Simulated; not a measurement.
# BH2+ (singlet): one geometry, many settings at scale of all distances = 1.784

What do other methods and options give for BH2+ (singlet) at this geometry, and how long do they take?

Computed with an electronic-structure code, Gaussian basis. Level: the settings change from run to run.

17 further runs of the same task are left out: 9 that didn't finish, 8 set aside as unsound or not needed.

## (1) What is computed

The geometry derives from a PBE0/def2-TZVP stationary point (not a proven minimum). All distances are scaled together.

3 atoms, charge 1, spin multiplicity 1.

Atoms are counted from 1 here; the program's logs count them from 0.

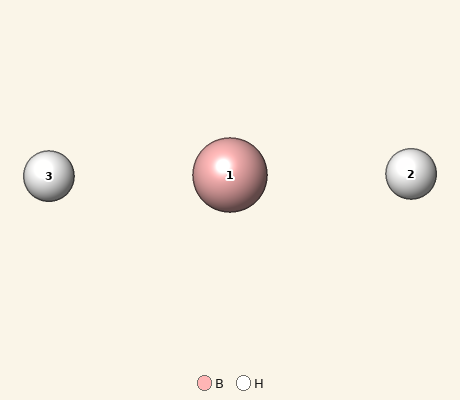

The geometry (boron pink, hydrogen white); atoms are numbered from 1 in the order of the file.

## (2) CCSDTQ/6-31G

File in.yaml:

```yaml
crystal:
  periodic: [false, false, false]
  atoms:
    - {symbol: B, position_ang: [0.000000, 0.000000, 0.000000]}
    - {symbol: H, position_ang: [0.000000, 0.000000, -2.103659]}
    - {symbol: H, position_ang: [0.000000, 0.000000, 2.103659]}
basis:
  gaussian: {orbitals: 6-31G}
total_charge: 1
magnetization: {spin_polarized: false}
hamiltonian: {xc: {name: B3LYP}}
correlation: {method: ccsdtq, electrons: all}
```

Run with:

```console
$ dft run in.yaml --threads 1 --pin off --events-out ev --progress --plain --max-ram 2393MiB
```

Standard output (excerpt; [...] marks lines left out):

```text
Functional definition: B3LYP
  name "B3LYP"
  cite "Stephens, Devlin, Chabalowski & Frisch, J. Phys. Chem. 98, 11623 (1994) doi:10.1021/j100096a001"
  cite "Becke, Phys. Rev. A 38, 3098 (1988) doi:10.1103/PhysRevA.38.3098"
  cite "Lee, Yang & Parr, Phys. Rev. B 37, 785 (1988) doi:10.1103/PhysRevB.37.785"
  cite "Vosko, Wilk & Nusair, Can. J. Phys. 58, 1200 (1980) doi:10.1139/p80-159"
[...]
286 factors; integrals over basis functions are off by at most 9.3e-8 eV
[...]
mean field -691.22352972 eV, -25.4019961890 hartree, gradient 2.2e-6 eV, S^2 0.000000; 0 other end points of the search recorded, 0 dependent functions left out; unrestricted orbitals would lower it
[...]
unrestricted determinant -687.19962683 eV, -25.2541204852 hartree, S^2 1.0111
reference -685.42042780 eV, -25.1887361271 hartree; 3, 3 occupied and 10, 10 virtual orbitals, 286 factors
second order -2.07683033 eV of doubles, -0.18397669 eV of singles
cycle   1  -2.65397490 eV  change   -5.8e-1 eV  update   1.1e-1
[...]
cycle  16  -3.62510428 eV  change   -1.4e-7 eV  update   1.3e-7
WARN: these amplitudes may be one of several solutions (largest doubles amplitude 0.46, level shift 1.27 eV)
Total energy: -689.04553208 eV, -25.3219562522 hartree
```

It took 0.96 s on 1 thread of Arm Neoverse V2, shared host.

From the report: correlation -3.6251 eV; T1 0.031; largest double amplitude 0.46. The orbitals are Kohn-Sham ones, so correlation energy and T1 don't compare with those on Hartree-Fock orbitals. The report flags that the cluster equations may have other roots.

## (3) BCCD/def2-mTZVP

in.yaml, as its differences from that of step 2:

```diff
@@ -7,6 +7,8 @@
 basis:
-  gaussian: {orbitals: 6-31G}
+  gaussian: {orbitals: def2-mTZVP}
 total_charge: 1
 magnetization: {spin_polarized: false}
-hamiltonian: {xc: {name: B3LYP}}
-correlation: {method: ccsdtq, electrons: all}
+hamiltonian: {xc: {name: PBE0}}
+correlation: {method: bccd, electrons: valence}
+scf: {lower_state_search: off}
+output: {forces: true}
```

Launched as before.

Standard output (excerpt; [...] marks lines left out):

```text
Functional definition: PBE0
  name "PBE0"
  cite "Adamo & Barone, J. Chem. Phys. 110, 6158 (1999) doi:10.1063/1.478522"
  cite "Perdew, Burke & Ernzerhof, Phys. Rev. Lett. 77, 3865 (1996) doi:10.1103/PhysRevLett.77.3865"
  parent pbe
[...]
247 factors; integrals over basis functions are off by at most 2.8e-4 eV
[...]
mean field -689.90256288 eV, -25.3534515531 hartree, gradient 1.6e-6 eV, S^2 0.000000; 0 other end points of the search recorded, 0 dependent functions left out; unrestricted orbitals would lower it
1 core orbitals not correlated: weight in the atoms' cores, before any rotation towards them, 1.000 or more for the frozen orbitals, at most 0.000 for the correlated occupied ones
reference -685.63714856 eV, -25.1967004681 hartree; 2, 2 occupied and 22, 22 virtual orbitals, 247 factors
second order -2.31300736 eV of doubles, -0.12160363 eV of singles
cycle   1  -2.83549250 eV  change   -5.2e-1 eV  update   1.1e-1
[...]
cycle  12  -3.59455186 eV  change   -4.9e-7 eV  update   1.5e-6
WARN: these amplitudes may be one of several solutions (largest doubles amplitude 0.40, level shift 0.81 eV)
[...]
Total energy: -689.23170043 eV, -25.3287978127 hartree
Atom 0 at     0.000000     0.000000     0.000000 Å, force     0.000000     0.000000    -0.000000 eV/Å
Atom 1 at     0.000000     0.000000    -2.103659 Å, force    -0.000000     0.000000     1.950541 eV/Å
Atom 2 at     0.000000     0.000000     2.103659 Å, force     0.000000    -0.000000    -1.950541 eV/Å
Dipole moment:    -0.000000     0.000000     0.000000 e Å
Checks for a lower state left out: starts, cluster_reference, orbital_swaps, neighbouring_geometries, increment
```

Run time: 0.51 s. Hardware: 1 thread of Arm Neoverse V2, shared host.

From the report: correlation -3.5946 eV; largest double amplitude 0.40. The report flags that the cluster equations may have other roots.

## (4) CCSD(T) on UHF/def2-TZVP

File in.yaml:

```yaml
crystal:
  periodic: [false, false, false]
  atoms:
    - {symbol: B, position_ang: [0.000000, 0.000000, 0.000000]}
    - {symbol: H, position_ang: [0.000000, 0.000000, -2.103659]}
    - {symbol: H, position_ang: [0.000000, 0.000000, 2.103659]}
basis:
  gaussian: {orbitals: def2-TZVP}
total_charge: 1
magnetization: {spin_polarized: true, initial_magnetization: 0}
correlation: {method: ccsd_t, electrons: outside_noble_gas, diis_vectors: 12}
scf: {omitted_lower_state_checks: [cluster_reference]}
```

Same command.

Standard output (excerpt; [...] marks lines left out):

```text
Functional definition: HF
  name "HF"
  cite "Fock, Z. Phys. 61, 126 (1930) doi:10.1007/BF01340294"
  parent pbe
[...]
296 factors; integrals over basis functions are off by at most 3.3e-4 eV
[...]
mean field -687.50953849 eV, -25.2655095287 hartree, gradient 1.6e-6 eV, S^2 1.010321; 8 other end points of the search recorded, 0 dependent functions left out
1 core orbitals not correlated: weight in the atoms' cores, before any rotation towards them, 1.000 or more for the frozen orbitals, at most 0.000 for the correlated occupied ones
reference -687.50953849 eV, -25.2655095287 hartree; 2, 2 occupied and 40, 40 virtual orbitals, 296 factors
second order -0.99616318 eV of doubles, -0.00000000 eV of singles
cycle   1  -1.29967720 eV  change   -3.0e-1 eV  update   7.4e-2
[...]
cycle  16  -1.95793346 eV  change    2.8e-6 eV  update   1.6e-6
perturbative correction -0.08216784 eV, -0.0030196124 hartree
WARN: the results are in doubt because among natural orbitals full CI differs from the method by -0.195 eV
Total energy: -689.54963978 eV, -25.3404818684 hartree
In doubt: among natural orbitals full CI differs from the method by -0.195 eV
Checks for a lower state left out: cluster_reference
```

It took 0.6 s on 1 thread of Arm Neoverse V2, shared host.

From the report: ⟨S²⟩ of the determinant 1.010 (pure singlet: 0.00); correlation -2.0401 eV; T1 0.102; largest double amplitude 0.25. The determinant is far from a pure spin state, so its energy mixes those of several spin states (harmless only where they are near-degenerate, as at dissociation). Mind the lines of doubt at the end of the log.

## (5) MP2 on RHF/cc-pVDZ

File in.yaml:

```yaml
crystal:
  periodic: [false, false, false]
  atoms:
    - {symbol: B, position_ang: [0.000000, 0.000000, 0.000000]}
    - {symbol: H, position_ang: [0.000000, 0.000000, -2.103659]}
    - {symbol: H, position_ang: [0.000000, 0.000000, 2.103659]}
basis:
  gaussian: {orbitals: cc-pVDZ, point_charges: [{charge: 0.50, position_ang: [3.331, -0.070, 0.948]}]}
total_charge: 1
magnetization: {spin_polarized: false}
correlation: {method: mp2, electrons: valence}
```

Launched as before.

Standard output (excerpt; [...] marks lines left out):

```text
Functional definition: HF
  name "HF"
  cite "Fock, Z. Phys. 61, 126 (1930) doi:10.1007/BF01340294"
  parent pbe
[...]
221 factors; integrals over basis functions are off by at most 1.9e-3 eV
[...]
mean field -683.95807845 eV, -25.1349957796 hartree, gradient 1.3e-6 eV, S^2 0.000000; 0 other end points of the search recorded, 0 dependent functions left out; unrestricted orbitals would lower it
[...]
unrestricted determinant -685.39284666 eV, -25.1877225386 hartree, S^2 0.9929
1 core orbitals not correlated: weight in the atoms' cores, before any rotation towards them, 1.000 or more for the frozen orbitals, at most 0.000 for the correlated occupied ones
reference -683.95807845 eV, -25.1349957796 hartree; 2, 2 occupied and 21, 21 virtual orbitals, 221 factors
second order -2.17860371 eV of doubles, -0.00000000 eV of singles
Total energy: -686.13668216 eV, -25.2150579892 hartree
```

It took 0.09 s on 1 thread of Arm Neoverse V2, shared host.

## (6) CASCI(2,5)/def2-SVP

File in.yaml:

```yaml
crystal:
  periodic: [false, false, false]
  atoms:
    - {symbol: B, position_ang: [0.000000, 0.000000, 0.000000]}
    - {symbol: H, position_ang: [0.000000, 0.000000, -2.103659]}
    - {symbol: H, position_ang: [0.000000, 0.000000, 2.103659]}
basis:
  gaussian: {orbitals: def2-SVP}
total_charge: 1
correlation: {active_space: {window: {electrons: 2, orbitals: 5}, fixed_orbitals: true, states: [{multiplicity: 1, weights: [0.5, 0.5, 0.5, 1]}, {multiplicity: 3, weights: [1]}], root: 1}}
output: {forces: true}
```

Same command.

Standard output (excerpt; [...] marks lines left out):

```text
Functional definition: HF
  name "HF"
  cite "Fock, Z. Phys. 61, 126 (1930) doi:10.1007/BF01340294"
  parent pbe
[...]
400 factors; integrals over basis functions are off by at most 1.2e-7 eV
[...]
mean field -685.11949583 eV, -25.1776770810 hartree, gradient 2.2e-6 eV, S^2 0.000000; 0 other end points of the search recorded, 0 dependent functions left out
reference -685.11949583 eV, -25.1776770810 hartree; 3, 3 occupied and 21, 21 virtual orbitals, 400 factors
state -686.14345592 eV, -25.2153069204 hartree
state -681.50537505 eV, -25.0448605920 hartree
state -681.50537505 eV, -25.0448605920 hartree
state -680.31863082 eV, -25.0012485460 hartree
state -684.45398487 eV, -25.1532200043 hartree
[...]
Total energy: -681.50537505 eV, -25.0448605920 hartree
Atom 0 at     0.000000     0.000000     0.000000 Å, force    -0.000000     0.000000     0.000000 eV/Å
Atom 1 at     0.000000     0.000000    -2.103659 Å, force    -0.000000    -0.000000     1.927222 eV/Å
Atom 2 at     0.000000     0.000000     2.103659 Å, force     0.000000    -0.000000    -1.927222 eV/Å
Dipole moment:    -0.000000     0.000000     0.000000 e Å
```

Run time: 0.12 s. Hardware: 1 thread of Arm Neoverse V2, shared host.

From the report: 7 determinants; active occupations (of the averaged states) 1.06, 0.60, 0.14, 0.14, 0.06.

## (7) CASSCF(2,4)/6-31G*

File in.yaml:

```yaml
crystal:
  periodic: [false, false, false]
  atoms:
    - {symbol: B, position_ang: [0.000000, 0.000000, 0.000000]}
    - {symbol: H, position_ang: [0.000000, 0.000000, -2.103659]}
    - {symbol: H, position_ang: [0.000000, 0.000000, 2.103659]}
basis:
  gaussian: {orbitals: "6-31G*", fitting: {mean_field: def2-universal-jkfit}}
total_charge: 1
correlation: {active_space: {window: {electrons: 2, orbitals: 4}, states: [{multiplicity: 1, weights: [1, 1]}, {multiplicity: 3, weights: [1]}]}}
```

Launched as before.

Standard output:

```text
Functional definition: HF
  name "HF"
  cite "Fock, Z. Phys. 61, 126 (1930) doi:10.1007/BF01340294"
  parent pbe
  exchange = exact_x
  correlation = 0
111 factors; integrals over basis functions are off by at most 1.5e-1 eV
mean field evaluation 1: about -685.3217 eV, gradient 5.0e0 eV
mean field evaluation 2: about -685.6093 eV, gradient 2.3e0 eV
mean field evaluation 4: about -685.6913 eV, gradient 9.5e-2 eV
mean field -685.69136920 eV, -25.1986930398 hartree, gradient 4.3e-7 eV, S^2 0.000000; 0 other end points of the search recorded, 0 dependent functions left out
reference -685.69136920 eV, -25.1986930398 hartree; 3, 3 occupied and 16, 16 virtual orbitals, 111 factors
state -687.16463527 eV, -25.2528345691 hartree
state -682.30939809 eV, -25.0744078938 hartree
state -685.97725037 eV, -25.2091989790 hartree
Total energy: -685.15042791 eV, -25.1788138140 hartree
```

Wall time 0.21 s (1 thread of Arm Neoverse V2, shared host).

From the report: 16 determinants; active occupations (of the averaged states) 1.21, 0.45, 0.33, 0.01.

## (8) BCCD/cc-pVTZ

File in.yaml:

```yaml
crystal:
  periodic: [false, false, false]
  atoms:
    - {symbol: B, position_ang: [0.000000, 0.000000, 0.000000]}
    - {symbol: H, position_ang: [0.000000, 0.000000, -2.103659]}
    - {symbol: H, position_ang: [0.000000, 0.000000, 2.103659]}
basis:
  gaussian: {orbitals: cc-pVTZ}
total_charge: 1
magnetization: {spin_polarized: false}
hamiltonian: {xc: {name: r2SCAN}}
correlation: {method: bccd, electrons: outside_noble_gas}
output: {forces: true}
```

Same command.

Standard output (excerpt; [...] marks lines left out):

```text
Functional definition: r2SCAN
  name "r2SCAN"
  cite "Furness, Kaplan, Ning, Perdew & Sun, J. Phys. Chem. Lett. 11, 8208 (2020) doi:10.1021/acs.jpclett.0c02405"
  cite "Furness, Kaplan, Ning, Perdew & Sun, J. Phys. Chem. Lett. 11, 9248 (2020) doi:10.1021/acs.jpclett.0c03077"
  parent r2scan
[...]
319 factors; integrals over basis functions are off by at most 1.1e-3 eV
[...]
mean field -690.60253921 eV, -25.3791752086 hartree, gradient 6.6e-7 eV, S^2 0.000000; 0 other end points of the search recorded, 0 dependent functions left out; unrestricted orbitals would lower it
[...]
unrestricted determinant -687.51365932 eV, -25.2656609667 hartree, S^2 1.0101
1 core orbitals not correlated: weight in the atoms' cores, before any rotation towards them, 1.000 or more for the frozen orbitals, at most 0.000 for the correlated occupied ones
reference -685.71283341 eV, -25.1994818349 hartree; 2, 2 occupied and 55, 55 virtual orbitals, 319 factors
second order -2.79074010 eV of doubles, -0.17918540 eV of singles
cycle   1  -3.23381352 eV  change   -4.8e-1 eV  update   9.8e-2
[...]
cycle  12  -3.91534578 eV  change   -1.8e-6 eV  update   2.5e-6
WARN: these amplitudes may be one of several solutions (largest doubles amplitude 0.37, level shift 1.29 eV)
[...]
Total energy: -689.62817919 eV, -25.3433681385 hartree
Atom 0 at     0.000000     0.000000     0.000000 Å, force    -0.000000    -0.000000    -0.000000 eV/Å
Atom 1 at     0.000000     0.000000    -2.103659 Å, force    -0.000000    -0.000000     2.268274 eV/Å
Atom 2 at     0.000000     0.000000     2.103659 Å, force    -0.000000     0.000000    -2.268273 eV/Å
Dipole moment:     0.000000     0.000000     0.000000 e Å
```

Run time: 2.1 s. Hardware: 1 thread of Arm Neoverse V2, shared host.

From the report: correlation -3.9153 eV; largest double amplitude 0.37. The report flags that the cluster equations may have other roots.

## (9) MRCISD+Q(relaxed)(2,4)/6-31G*

File in.yaml:

```yaml
crystal:
  periodic: [false, false, false]
  atoms:
    - {symbol: B, position_ang: [0.000000, 0.000000, 0.000000]}
    - {symbol: H, position_ang: [0.000000, 0.000000, -2.103659]}
    - {symbol: H, position_ang: [0.000000, 0.000000, 2.103659]}
basis:
  gaussian: {orbitals: "6-31G*"}
total_charge: 1
correlation: {method: fic_mrcisd_q_relaxed, electrons: outside_noble_gas, active_space: {window: {electrons: 2, orbitals: 4}}}
```

The command is unchanged.

Standard output (excerpt; [...] marks lines left out):

```text
Functional definition: HF
  name "HF"
  cite "Fock, Z. Phys. 61, 126 (1930) doi:10.1007/BF01340294"
  parent pbe
[...]
203 factors; integrals over basis functions are off by at most 3.3e-4 eV
[...]
mean field -685.69091192 eV, -25.1986762349 hartree, gradient 2.3e-6 eV, S^2 0.000000; 0 other end points of the search recorded, 0 dependent functions left out; unrestricted orbitals would lower it
reference -685.69091192 eV, -25.1986762349 hartree; 3, 3 occupied and 16, 16 virtual orbitals, 203 factors
state -687.24341288 eV, -25.2557295930 hartree
contracted CI cycle   1: correlation -0.00000000 eV, -0.0000000000 hartree, residual 7.75e0 eV
contracted CI cycle   2: correlation -1.65988961 eV, -0.0609998182 hartree, residual 3.10e0 eV
contracted CI cycle   3: correlation -1.88833755 eV, -0.0693951249 hartree, residual 1.46e0 eV
contracted CI cycle   4: correlation -1.92697706 eV, -0.0708151008 hartree, residual 6.22e-1 eV
contracted CI cycle   5: correlation -1.93504587 eV, -0.0711116240 hartree, residual 2.19e-1 eV
contracted CI cycle   6: correlation -1.93629174 eV, -0.0711574089 hartree, residual 1.04e-1 eV
contracted CI cycle   7: correlation -1.93656099 eV, -0.0711673038 hartree, residual 3.97e-2 eV
contracted CI cycle   8: correlation -1.93660124 eV, -0.0711687828 hartree, residual 1.65e-2 eV
contracted CI cycle   9: correlation -1.93661004 eV, -0.0711691063 hartree, residual 8.74e-3 eV
contracted CI cycle  10: correlation -1.93661208 eV, -0.0711691812 hartree, residual 5.64e-3 eV
contracted CI cycle  11: correlation -1.93661294 eV, -0.0711692129 hartree, residual 2.54e-3 eV
contracted CI cycle  12: correlation -1.93661305 eV, -0.0711692171 hartree, residual 7.84e-4 eV
contracted CI cycle  13: correlation -1.93661307 eV, -0.0711692175 hartree, residual 3.03e-4 eV
state -687.24341288 eV, -25.2557295930 hartree; corrected -689.38301863 eV, -25.3343586541 hartree
WARN: 1 active orbitals are nearly empty or full. The corrections depend on them more than the energy does, and are more stable in an active space without them
Total energy: -689.38301863 eV, -25.3343586541 hartree
```

Run time: 0.48 s. Hardware: 1 thread of Arm Neoverse V2, shared host.

From the report: 8 determinants; active occupations 1.64, 0.35, 0.01, 0.00. The report marks this result as in doubt.

## (10) CASSCF(2,9)/def2-mTZVP

File in.yaml:

```yaml
crystal:
  periodic: [false, false, false]
  atoms:
    - {symbol: B, position_ang: [0.000000, 0.000000, 0.000000]}
    - {symbol: H, position_ang: [0.000000, 0.000000, -2.103659]}
    - {symbol: H, position_ang: [0.000000, 0.000000, 2.103659]}
basis:
  gaussian: {orbitals: def2-mTZVP}
total_charge: 1
correlation: {active_space: {window: {electrons: 2, orbitals: 9}}}
accuracy: high
```

Launched as before.

Standard output (excerpt; [...] marks lines left out):

```text
Functional definition: HF
  name "HF"
  cite "Fock, Z. Phys. 61, 126 (1930) doi:10.1007/BF01340294"
  parent pbe
[...]
457 factors; integrals over basis functions are off by at most 3.6e-9 eV
[...]
mean field -685.81329840 eV, -25.2031738553 hartree, gradient 1.3e-8 eV, S^2 0.000000; 0 other end points of the search recorded, 0 dependent functions left out
reference -685.81329840 eV, -25.2031738553 hartree; 3, 3 occupied and 22, 22 virtual orbitals, 457 factors
state -687.40601147 eV, -25.2617049809 hartree
[...]
the orbitals are reached from a further start. From the first start the search ends at -687.40570415 eV, -25.2616936871 hartree
Total energy: -687.40601147 eV, -25.2617049809 hartree
```

It took 6 s on 1 thread of Arm Neoverse V2, shared host.

From the report: 81 determinants; active occupations 1.64, 0.35, 0.01, 0.00, 0.00, 0.00, 0.00, 0.00, 0.00.

## (11) The runs in one table

 † marks a result that the program doubts.

| level | correlated | functions | energy (eV) | time |
| --- | --- | --- | --- | --- |
| CCSDTQ/6-31G (on B3LYP orbitals) † | all | 13 | -689.0455 | 0.96 s |
| BCCD/def2-mTZVP (on PBE0 orbitals) † | valence | 25 | -689.2317 | 0.51 s |
| CCSD(T) on UHF/def2-TZVP † | outside noble gas | 43 | -689.5496 | 0.6 s |
| MP2 on RHF/cc-pVDZ (beside a point charge) | valence | 24 | -686.1367 | 0.09 s |
| CASCI(2,5)/def2-SVP (excited root 1 of an average) |  | 24 | -681.5054 | 0.12 s |
| CASSCF(2,4)/6-31G* (mean of several states) |  | 19 | -685.1504 | 0.21 s |
| BCCD/cc-pVTZ (on r2SCAN orbitals) † | outside noble gas | 58 | -689.6282 | 2.1 s |
| MRCISD+Q(relaxed)(2,4)/6-31G* † | outside noble gas | 19 | -689.3830 | 0.48 s |
| CASSCF(2,9)/def2-mTZVP |  | 25 | -687.4060 | 6 s |

## (12) Outcome

| quantity | value |
| --- | --- |
| runs | 9 |
| quickest | MP2 on RHF/cc-pVDZ (beside a point charge), 0.09 s |
| slowest | CASSCF(2,9)/def2-mTZVP, 6 s |

Total energies in different bases, with other cores or another treatment of relativity can't be set against each other. CASSCF(2,9)/def2-mTZVP took 67 times as long as MP2 on RHF/cc-pVDZ (beside a point charge); the jobs differ in more than the method.
